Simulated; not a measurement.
## BN: dynamical quadrupoles: dynamical quadrupoles, k-mesh 8×8×8

DFT LDA, scalar-relativistic, plane waves, norm-conserving pseudopotentials.

The mesh is coarser, and so cheaper.

File input.yaml:

```yaml
crystal:
  lattice:
    - [1.2443927207, 0.718450313, 3.2241317688]
    - [-1.2443927207, 0.718450313, 3.2241317688]
    - [0.0, -1.4369011039, 3.2241316623]
  atoms:
    - { symbol: B, position: [0.0002609157, 0.0002609157, 0.0002609157] }
    - { symbol: "N", position: [0.6673060843, 0.6673060843, 0.6673060843] }
kpoints:
  mp_grid: { grid: [8, 8, 8] }
hamiltonian:
  xc: lda
  pseudopotentials: { kind: nc }
scf:
  occupations: { method: fixed }
output:
  eigenvalues: true
phonons:
  method: dfpt
  dielectric: true
  rigid_motions: translations
  dynamical_quadrupoles: true
```

The run is started by

```sh
$ dft run input.yaml --threads 4 --pin off --max-ram 9216MiB --backend cpu --events-out ev --progress --plain --runs-dir out
```

Q: Predict the Born charge.

Neutrality makes the Born charges add up to zero. The most electronegative element, N, alone carries negative charge.

The reflectivity has structure finer than the step of the table below, so its rows give means over 200 cm⁻¹, whole bins alone (the curve runs from 5 to 2271 cm⁻¹). Peaks (cm⁻¹: height): E along x 1449.5: 0.86; E along z 780.5: 0.679.

Numbers from this step:

* VBM k: 0.125, -0.125, -0.5
* gap on the ground-state mesh: 4.033 eV
* direct gap on the ground-state mesh: 4.860 eV

ε∞:

```
4.86 0.00 0.00
0.00 4.86 0.00
0.00 0.00 2.81
```

Born charge (rows field, columns displacement) (e), principal values of the symmetric part by kind of site:

| atom | atoms with these values | low | middle | high | mean |
| --- | --- | --- | --- | --- | --- |
| B1 | 1 | 0.77 | 2.68 | 2.68 | 2.04 |
| N2 | 1 | -2.68 | -2.68 | -0.77 | -2.04 |

In full for N2:

```
-2.68  0.00  0.00
 0.00 -2.68  0.00
 0.00  0.00 -0.77
```

ε₀ (ions relaxed, fixed cell):

```
6.60 0.00 0.00
0.00 6.60 0.00
0.00 0.00 3.28
```

No LO-TO term; unit eigenvectors of the mass-weighted matrix. Modes at Γ, with each element's share of the kinetic energy:

| mode | frequency (cm⁻¹) | symmetry | B % | N % |
| --- | --- | --- | --- | --- |
| 1 | 0.0 | - | 44 | 56 |
| 2 | 0.0 | - | 44 | 56 |
| 3 | 0.0 | - | 44 | 56 |
| 4 | 763.1 | A1 | 56 | 44 |
| 5 | 1387.9 | E | 56 | 44 |
| 6 | 1387.9 | E | 56 | 44 |

Transverse modes. Lines of the infrared spectrum (strongest = 100):

| position (cm⁻¹) | label | IR intensity ((D/A)^2/amu), degenerate modes summed, relative |
| --- | --- | --- |
| 763 | A1 | 4.1 |
| 1388 | E | 100 |

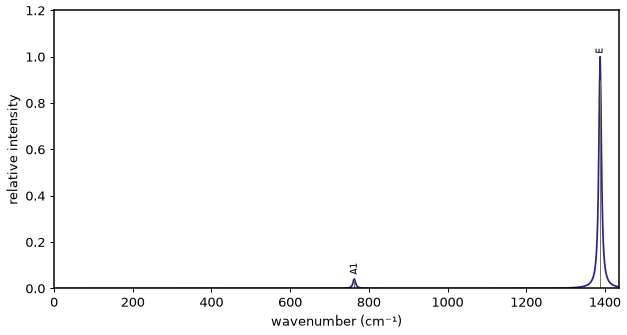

The infrared spectrum, broadened with Lorentzians of width 8 cm⁻¹; bars mark the lines.

Lorentz oscillators from the run's modes, damping 2 % of each frequency (typed, at least 3 cm⁻¹). Reflectivity against wavenumber; means over each step:

| wavenumber (cm⁻¹) | E along x | E along z |
| --- | --- | --- |
| 200 | 0.194 | 0.0850 |
| 400 | 0.198 | 0.0911 |
| 600 | 0.204 | 0.119 |
| 800 | 0.216 | 0.271 |
| 1000 | 0.240 | 0.0339 |
| 1200 | 0.309 | 0.0500 |
| 1400 | 0.696 | 0.0554 |
| 1600 | 0.416 | 0.0580 |
| 1800 | 0.0406 | 0.0595 |
| 2000 | 0.0808 | 0.0606 |

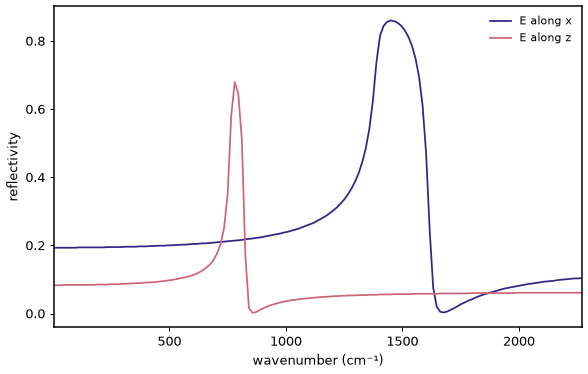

Reflectivity against wavenumber.

Quadrupole components over 0.05 e·Å (displacement β, moment γδ):

| atom | β | γδ | Q (e·Å) |
| --- | --- | --- | --- |
| B1 | x | xy | 2.27 |
| B1 | x | xz | 0.06 |
| B1 | y | xx | 2.27 |
| B1 | y | yy | -2.27 |
| B1 | y | yz | 0.06 |
| B1 | z | xx | 0.08 |
| B1 | z | yy | 0.08 |
| B1 | z | zz | -0.28 |
| N2 | x | xy | 0.18 |
| N2 | y | xx | 0.18 |
| N2 | y | yy | -0.18 |

Run time: 7.3 min on 4 threads of AMD EPYC (Zen 3), shared host (DFPT phonons and dynamical quadrupoles, LDA, BN, 2 atoms, k-mesh 8×8×8, cutoff 1142.9 eV).

[Launcher and loader lines and one remark on files are left out of these logs.]

[Logs are printed without paths, hosts, clocks, repeated set-up lines and the standing remarks that a program may print on its own settings, such as how far it seeks lower states.]

[Hosts, paths, dates, database ids (printed as entryN), source tags and the programs' standing remarks are cut or masked in the printed files.]
